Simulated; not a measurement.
**Fe15Co: a trial structure relaxed**

Aim: relax Fe15Co from this start, structure listed in a database for this formula (Pm-3m, No. 221), and see where it ends.

Program: an electronic-structure code. Level of theory: DFT PBE, scalar-relativistic, plane waves, PAW. These are calculated values, not measurements.

## 1. The system as given

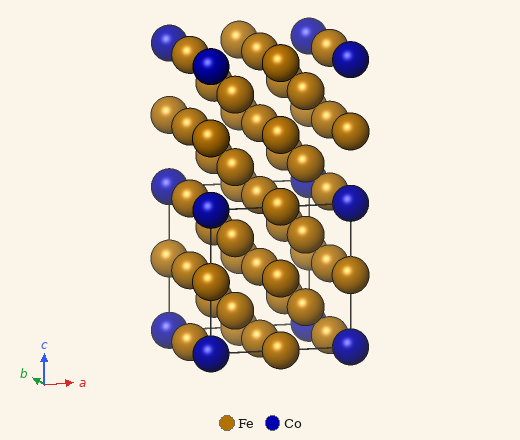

The starting structure, seen slightly off an axis (iron orange, cobalt blue). 1×1×2 cells are drawn. Atoms on the faces are drawn again on the opposite ones.

As a file:

```
Fe Co
1.0
     5.72601    0.00000    0.00000
     0.00000    5.72601    0.00000
     0.00000    0.00000    5.72601
Fe Co
15 1
Direct
  0.50000 0.50000 0.50000
  0.50000 0.00000 0.50000
  0.50000 0.50000 0.00000
  0.00000 0.50000 0.50000
  0.50000 0.00000 0.00000
  0.00000 0.00000 0.50000
  0.00000 0.50000 0.00000
  0.24772 0.24772 0.24772
  0.24772 0.75228 0.24772
  0.24772 0.24772 0.75228
  0.75228 0.24772 0.24772
  0.75228 0.75228 0.24772
  0.24772 0.75228 0.75228
  0.75228 0.24772 0.75228
  0.75228 0.75228 0.75228
  0.00000 0.00000 0.00000
```

## 2. A first look at the start

The input, input.yaml:

```yaml
crystal:
  lattice:
    - [5.72601186, 0.0, 0.0]
    - [0.0, 5.72601186, 0.0]
    - [0.0, 0.0, 5.72601186]
  atoms:
    - { symbol: Fe, position: [0.5, 0.5, 0.5], spin: 4.0 }
    - { symbol: Fe, position: [0.5, 0.0, 0.5], spin: 4.0 }
    - { symbol: Fe, position: [0.5, 0.5, 0.0], spin: 4.0 }
    - { symbol: Fe, position: [0.0, 0.5, 0.5], spin: 4.0 }
    - { symbol: Fe, position: [0.5, 0.0, 0.0], spin: 4.0 }
    - { symbol: Fe, position: [0.0, 0.0, 0.5], spin: 4.0 }
    - { symbol: Fe, position: [0.0, 0.5, 0.0], spin: 4.0 }
    - { symbol: Fe, position: [0.24772221, 0.24772221, 0.24772221], spin: 4.0 }
    - { symbol: Fe, position: [0.24772221, 0.75227779, 0.24772221], spin: 4.0 }
    - { symbol: Fe, position: [0.24772221, 0.24772221, 0.75227779], spin: 4.0 }
    - { symbol: Fe, position: [0.75227779, 0.24772221, 0.24772221], spin: 4.0 }
    - { symbol: Fe, position: [0.75227779, 0.75227779, 0.24772221], spin: 4.0 }
    - { symbol: Fe, position: [0.24772221, 0.75227779, 0.75227779], spin: 4.0 }
    - { symbol: Fe, position: [0.75227779, 0.24772221, 0.75227779], spin: 4.0 }
    - { symbol: Fe, position: [0.75227779, 0.75227779, 0.75227779], spin: 4.0 }
    - { symbol: Co, position: [0.0, 0.0, 0.0], spin: 3.0 }
basis:
  ecutwfc: 420
kpoints:
  mp_grid: { grid: [4, 4, 4] }
hamiltonian:
  xc: pbe
scf:
  occupations: { method: gaussian, width: 0.1 }
  lower_state_search: "off"
output:
  forces: true
  stress: true
  eigenvalues: true
  populations: true
magnetization:
  spin_polarized: true
```

Launch:

```bash
> dft run input.yaml --threads 1 --pin off --max-ram 2560MiB --backend cpu --events-out ev --progress --plain --runs-dir out
```

What it wrote:

```text
[... 52 lines left out ...]
SCF 1 converged in 21 iterations: F = -72333.484820 eV  dr2 = 8.99e-8
SCF converged after 21 iterations
Magnetization: 36.6776 μB (146.8388 up, 110.1612 down)
Absolute magnetization: 39.0409 μB (∫|ρ↑−ρ↓|, with the PAW one-centre terms)
Spin contamination: 0.7639 ħ² per cell (⟨S²⟩ above its minimum at these occupations)
Per-site moments (μB) at R_I (Å): [(2.4772378284950265, 1.0320858914253976), (2.3859694962283506, 1.0259111136013177), (2.3859694962283498, 1.0259111136013177), (2.385969496228351, 1.0259111136013177), (2.2928512443499818, 1.0196989451509864), (2.292851244349981, 1.0196989451509864), (2.292851244349978, 1.0196989451509864), (2.4232661677987952, 1.0134486984911337), (2.423266167798794, 1.0134486984911337), (2.4232661677987943, 1.0134486984911337), (2.423266167798794, 1.0134486984911337), (2.423266167798795, 1.0134486984911337), (2.423266167798795, 1.0134486984911337), (2.4232661677987943, 1.0134486984911337), (2.423266167798796, 1.0134486984911337), (1.78305049315311, 1.0134486984911337)]
Free energy (F): -72333.484820 eV
Harris-Foulkes:  -72333.484820 eV  (|F-HF|=8.54e-8)
Internal energy: -72333.423925 eV  (E = F + TS)
E sigma→0 (E₀):  -72333.454372 eV
Entropy (-TS):   -0.060895 eV (-3.806 meV/atom)
Fermi energy:    17.796284 eV
--- Per-component energies (eV) ---
  E_band       = -3597.922542
  E_kinetic    = 5693.466851
  E_local      = -34542.773415  (includes V_loc(G=0)·N_el)
  E_nonlocal   = 3743.215352
  E_hartree    = 14480.821479
  E_xc         = -1921.205980
  E_vxc        = -2473.892767  (∫ρ·V_xc dr)
  E_paw        = -22015.550461  (= ΣΔE_a)
  E_vpaw       = -4979.592766  (= ΣTr[D̂ρ^β])
  E_aug_tail   = 0.011334  (compensation charges beyond the density's cutoff)
  E_ewald      = -37771.409084
  E_smearing   = -0.060895  (= −TS)
  E_closure    = -0.000000  (closes the sum)
  Σ components = -72333.484820   (vs F -72333.484820, Δ=0.00e0)
--- Forces (eV/Å), atoms counted from 1 ---
  atom   1  Fe     0.00000000     0.00000000    -0.00000000
  atom   2  Fe    -0.00000000    -0.00000000     0.00000000
  atom   3  Fe     0.00000000     0.00000000    -0.00000000
  atom   4  Fe     0.00000000     0.00000000    -0.00000000
  atom   5  Fe    -0.00000000    -0.00000000     0.00000000
  atom   6  Fe     0.00000000    -0.00000000     0.00000000
  atom   7  Fe     0.00000000     0.00000000    -0.00000000
  atom   8  Fe     0.12491021     0.12491021     0.12491021
  atom   9  Fe     0.12491021    -0.12491021     0.12491021
  atom  10  Fe     0.12491021     0.12491021    -0.12491021
  atom  11  Fe    -0.12491021     0.12491021     0.12491021
  atom  12  Fe    -0.12491021    -0.12491021     0.12491021
  atom  13  Fe     0.12491021    -0.12491021    -0.12491021
  atom  14  Fe    -0.12491021     0.12491021    -0.12491021
  atom  15  Fe    -0.12491021    -0.12491021    -0.12491021
  atom  16  Co    -0.00000000     0.00000000    -0.00000000
  max |Σ_I F_I| component: 1.67e-16 eV/Å
--- Stress (GPa, compression-positive) ---
       -4.112466       0.000000       0.000000
        0.000000      -4.112466       0.000000
       -0.000000       0.000000      -4.112466
  P = ⅓ Tr σ = -4.1125 GPa (-41.125 kbar)
--- Band table (eV; the first three rows and the last of 20) ---
  k-point 0 ↑: bands = ["-78.3843", "-70.3243", "-70.2930", "-70.2930", "-70.2930", "-70.2883", "-70.2883", "-70.2883", "-70.2839", "-70.2475", "-70.2227", "-70.2227", "-70.2097", "-70.1449", "-70.1449", "-70.1357", "-41.6355", "-41.6355", "-41.6355", "-36.4906", "-36.4906", "-36.4906", "-36.4903", "-36.4903", "-36.4903", "-36.4011", "-36.3984", "-36.3984", "-36.3984", "-36.3689", "-36.3689", "-36.3689", "-36.3512", "-36.3512", "-36.3347", "-36.3107", "-36.3107", "-36.3107", "-36.2894", "-36.2894", "-36.2894", "-36.2846", "-36.2846", "-36.2712", "-36.2712", "-36.2712", "-36.2553", "-36.2553", "-36.2553", "-36.2304", "-36.2304", "-36.2304", "-36.2098", "-36.2098", "-36.2098", "-36.1546", "-36.1546", "-36.1546", "-36.1044", "-36.1044", "-36.1044", "-36.0949", "-36.0949", "-36.0949", "9.4083", "12.8908", "12.9394", "12.9394", "12.9613", "12.9613", "12.9613", "13.0657", "13.0657", "13.1544", "13.1586", "13.1586", "13.1586", "13.1953", "13.1953", "14.3870", "14.3870", "14.3870", "14.4572", "14.4572", "14.4572", "14.5507", "14.5507", "14.5507", "14.5886", "14.5886", "14.5886", "14.8041", "14.8041", "14.8230", "14.8230", "14.8230", "14.9006", "15.4512", "15.4512", "15.4512", "15.8304", "15.8304", "15.8304", "15.8474", "15.8474", "15.8474", "15.8835", "15.8835", "15.8835", "15.9536", "15.9536", "15.9536", "16.4315", "16.4315", "16.5402", "16.5847", "16.5847", "16.5847", "16.5906", "16.5906", "16.7076", "16.7076", "16.7181", "16.7181", "16.7181", "16.7258", "16.8224", "16.8224", "16.8234", "16.8234", "16.8234", "16.8560", "16.8560", "16.9103", "16.9203", "16.9203", "17.7327", "17.7327", "17.7327", "17.8552", "17.8552", "17.8733", "17.8733", "17.8733", "17.9007", "17.9938", "17.9938", "17.9938", "18.0809", "18.0809", "18.0809", "18.1797", "18.1797", "18.1797", "18.2356", "18.2356", "18.2356", "24.5937", "24.7333", "24.7333", "24.7333", "24.7690", "24.7690", "26.0956", "26.0956", "26.0956", "26.1001", "26.1001", "26.1001", "27.3335", "27.3335", "27.3335", "27.9384", "28.0330", "32.9955", "32.9955", "34.2014", "34.2014", "34.2014", "34.2716", "34.2716", "34.2716", "34.3493", "34.3493", "34.3493", "34.3532", "34.3532", "34.3532", "34.7731", "34.7731", "34.8439", "34.8439"]
  k-point 1 ↑: bands = ["-78.3843", "-70.3207", "-70.2982", "-70.2923", "-70.2923", "-70.2890", "-70.2890", "-70.2877", "-70.2845", "-70.2470", "-70.2226", "-70.2205", "-70.2108", "-70.1450", "-70.1437", "-70.1369", "-41.6355", "-41.6355", "-41.6354", "-36.4809", "-36.4800", "-36.4800", "-36.4750", "-36.4740", "-36.4740", "-36.4150", "-36.3954", "-36.3954", "-36.3915", "-36.3881", "-36.3881", "-36.3792", "-36.3684", "-36.3625", "-36.3521", "-36.3521", "-36.3381", "-36.3240", "-36.3240", "-36.3084", "-36.2900", "-36.2887", "-36.2853", "-36.2663", "-36.2497", "-36.2497", "-36.2387", "-36.2206", "-36.2206", "-36.2190", "-36.2160", "-36.2160", "-36.1971", "-36.1971", "-36.1919", "-36.1587", "-36.1551", "-36.1551", "-36.1184", "-36.1122", "-36.1122", "-36.1045", "-36.1045", "-36.1004", "9.7231", "11.9277", "12.9999", "13.0225", "13.0449", "13.0449", "13.1269", "13.1701", "13.1889", "13.2014", "13.2420", "13.2420", "13.2533", "13.2778", "13.6534", "14.1490", "14.2782", "14.3102", "14.3716", "14.3716", "14.3925", "14.3925", "14.5212", "14.5619", "14.5619", "14.5899", "14.7474", "14.7847", "14.7847", "14.8371", "15.0034", "15.0034", "15.4178", "15.4178", "15.4194", "15.4926", "15.4926", "15.5127", "15.5167", "15.5517", "15.6073", "15.6073", "16.0495", "16.0643", "16.0909", "16.0967", "16.0967", "16.1520", "16.1735", "16.1735", "16.2424", "16.3469", "16.3469", "16.3903", "16.6084", "16.6212", "16.6239", "16.6239", "16.6767", "16.7091", "16.7579", "16.7784", "16.7784", "16.8251", "16.8259", "16.8390", "16.8507", "16.8639", "16.9182", "16.9256", "17.0131", "17.0131", "17.0298", "17.0696", "17.1494", "17.5078", "17.5078", "17.6403", "17.8722", "17.9004", "17.9004", "17.9426", "17.9501", "17.9552", "17.9650", "17.9650", "18.2620", "18.2919", "18.2919", "18.3166", "19.6316", "19.7431", "19.7431", "23.7554", "23.7554", "24.7542", "24.7831", "25.4217", "25.5115", "25.5120", "25.6087", "25.6842", "25.6842", "25.7216", "27.9125", "27.9125", "28.6325", "28.6325", "29.3713", "29.4481", "31.1280", "31.2227", "31.2227", "31.2589", "31.6853", "31.6853", "33.0867", "33.9315", "33.9676", "33.9676", "34.1923", "34.5386", "34.5435", "34.5435", "34.6165", "35.2376", "35.3641", "35.5710"]
  k-point 2 ↑: bands = ["-78.3843", "-70.3137", "-70.3067", "-70.2909", "-70.2909", "-70.2903", "-70.2903", "-70.2864", "-70.2858", "-70.2466", "-70.2226", "-70.2176", "-70.2125", "-70.1450", "-70.1418", "-70.1388", "-41.6355", "-41.6355", "-41.6354", "-36.4669", "-36.4639", "-36.4639", "-36.4413", "-36.4341", "-36.4341", "-36.4289", "-36.4289", "-36.4271", "-36.4229", "-36.4071", "-36.4071", "-36.3977", "-36.3751", "-36.3636", "-36.3636", "-36.3528", "-36.3528", "-36.3506", "-36.3469", "-36.3021", "-36.2994", "-36.2873", "-36.2867", "-36.2648", "-36.2421", "-36.2421", "-36.2223", "-36.2043", "-36.2040", "-36.2040", "-36.2017", "-36.2017", "-36.1790", "-36.1790", "-36.1750", "-36.1532", "-36.1475", "-36.1475", "-36.1458", "-36.1230", "-36.1230", "-36.1214", "-36.1214", "-36.1074", "10.5789", "10.6674", "13.1414", "13.1591", "13.2163", "13.2163", "13.2245", "13.2245", "13.2551", "13.2683", "13.4600", "13.5175", "13.5374", "13.6244", "13.6667", "13.6710", "13.6973", "13.7511", "14.3488", "14.3488", "14.3529", "14.3529", "14.8022", "14.8879", "14.8879", "14.9473", "14.9604", "14.9604", "14.9866", "14.9873", "15.0465", "15.1721", "15.1721", "15.2312", "15.2312", "15.2514", "15.2641", "15.2666", "15.4687", "15.4687", "15.4920", "15.4920", "15.7308", "15.7308", "15.7370", "15.7432", "15.7432", "15.8302", "16.0234", "16.1164", "16.3131", "16.4283", "16.4283", "16.4356", "16.4356", "16.4374", "16.4438", "16.4772", "16.6313", "16.7415", "16.7987", "16.8197", "16.8366", "16.8374", "16.8403", "16.8855", "16.8889", "16.9176", "16.9294", "16.9294", "16.9600", "16.9600", "17.3166", "17.4017", "17.5074", "17.5295", "17.5295", "17.5394", "17.5394", "17.5415", "17.5617", "17.6098", "18.0881", "18.1139", "18.1581", "18.1581", "18.1881", "18.1881", "18.2077", "18.2326", "21.6073", "21.6073", "21.6502", "21.6502", "22.2737", "22.4328", "24.9425", "24.9594", "25.0026", "25.0303", "27.9711", "27.9837", "28.0106", "28.0106", "28.0619", "28.1191", "28.1191", "28.1476", "29.4249", "29.4249", "29.5265", "29.5265", "31.2508", "31.2508", "31.3652", "31.3652", "32.0460", "32.0673", "32.1577", "32.3439", "33.3480", "33.4137", "35.0961", "35.1567", "35.2395", "35.2395", "35.2600", "35.3680"]
  k-point 9 ↓: bands = ["-76.1678", "-67.4515", "-67.4515", "-67.4515", "-67.4363", "-67.4363", "-67.4363", "-67.4266", "-67.4243", "-67.4030", "-67.4030", "-67.4030", "-67.3857", "-67.3857", "-67.3857", "-67.3215", "-39.4761", "-39.4761", "-39.4761", "-33.6771", "-33.6771", "-33.6708", "-33.6708", "-33.6708", "-33.6546", "-33.6546", "-33.6546", "-33.6541", "-33.6541", "-33.6541", "-33.6401", "-33.6401", "-33.6351", "-33.6322", "-33.6322", "-33.6322", "-33.6045", "-33.5936", "-33.5936", "-33.5936", "-33.5300", "-33.5300", "-33.5300", "-33.4413", "-33.4402", "-33.4402", "-33.4402", "-33.4232", "-33.4232", "-33.4232", "-33.4183", "-33.4134", "-33.4134", "-33.4127", "-33.4127", "-33.4127", "-33.4080", "-33.4080", "-33.4080", "-33.3972", "-33.3972", "-33.3653", "-33.3653", "-33.3653", "12.6623", "12.8912", "12.8912", "12.8912", "12.9441", "12.9441", "12.9441", "12.9869", "15.7555", "15.7555", "15.9297", "15.9297", "15.9297", "15.9942", "15.9942", "15.9942", "16.0470", "16.0470", "16.0470", "16.0727", "16.0727", "16.0727", "16.1214", "16.1214", "16.2418", "16.2418", "16.2418", "16.4613", "16.4772", "16.4772", "16.4772", "16.5585", "16.5869", "16.5869", "16.6068", "16.6068", "16.6068", "16.6480", "16.6480", "16.6480", "16.6685", "16.6685", "16.6685", "16.6696", "16.6696", "16.6959", "16.6959", "16.6959", "18.8877", "18.8877", "19.1902", "19.1902", "19.1902", "19.4571", "19.4571", "19.4571", "19.4795", "19.4795", "19.5053", "19.5053", "19.5053", "19.5165", "19.5165", "19.5165", "19.5186", "19.5186", "19.5422", "19.5422", "19.5422", "19.5454", "19.5454", "19.5454", "19.5611", "19.5611", "19.5611", "19.5836", "19.5836", "19.5836", "19.5847", "19.5847", "19.8320", "19.8320", "19.8320", "19.8773", "19.8942", "19.8942", "19.8942", "19.9688", "25.5233", "25.5233", "25.5829", "25.5829", "25.5829", "25.6496", "25.6496", "25.6496", "25.7197", "25.7197", "25.7197", "25.7679", "25.7679", "25.7679", "25.7913", "25.7913", "27.3537", "27.7234", "27.7234", "27.7234", "27.7684", "27.7684", "27.7684", "27.8077", "33.8316", "33.8316", "33.8316", "33.9077", "33.9077", "33.9077", "33.9415", "33.9415", "33.9681", "33.9681", "33.9870", "33.9870", "33.9870", "34.0001", "34.0001", "34.0001"]
--- Löwdin populations: 16 sites ---
  site symbol       q [e]    m [muB]
     0     Fe     15.7578     2.4999
     1     Fe     15.7769     2.4131
     2     Fe     15.7769     2.4131
     3     Fe     15.7769     2.4131
     4     Fe     15.7981     2.3157
     5     Fe     15.7981     2.3157
     6     Fe     15.7981     2.3157
     7     Fe     15.7700     2.4497
     8     Fe     15.7700     2.4497
     9     Fe     15.7700     2.4497
    10     Fe     15.7700     2.4497
    11     Fe     15.7700     2.4497
    12     Fe     15.7700     2.4497
    13     Fe     15.7700     2.4497
    14     Fe     15.7700     2.4497
    15     Co     16.7148     1.7357
  spilling = 0.014172 (of n_electrons = 257.000000)
```

Wall time 2 min (1 thread of Arm Neoverse V2, shared host); peak memory 0.93 GiB.

By site:

```csv
atom,moment in the atom's sphere (μB),Löwdin electrons
Fe1,2.48,15.76
Fe2,2.39,15.78
Fe3,2.39,15.78
Fe4,2.39,15.78
Fe5,2.29,15.80
Fe6,2.29,15.80
Fe7,2.29,15.80
Fe8,2.42,15.77
Fe9,2.42,15.77
Fe10,2.42,15.77
Fe11,2.42,15.77
Fe12,2.42,15.77
Fe13,2.42,15.77
Fe14,2.42,15.77
Fe15,2.42,15.77
Co16,1.78,16.71
```

The Löwdin counts miss 3.64 of the 257 electrons, which the atomic orbitals do not span, so they are no charges.

The probe gives pressure -4.1 GPa, largest force 0.22 eV/Å, gap on this mesh none (metal). Stress or forces are large, so a loose relaxation on a coarse mesh comes first.

(Part 1 of 3 ends here.)
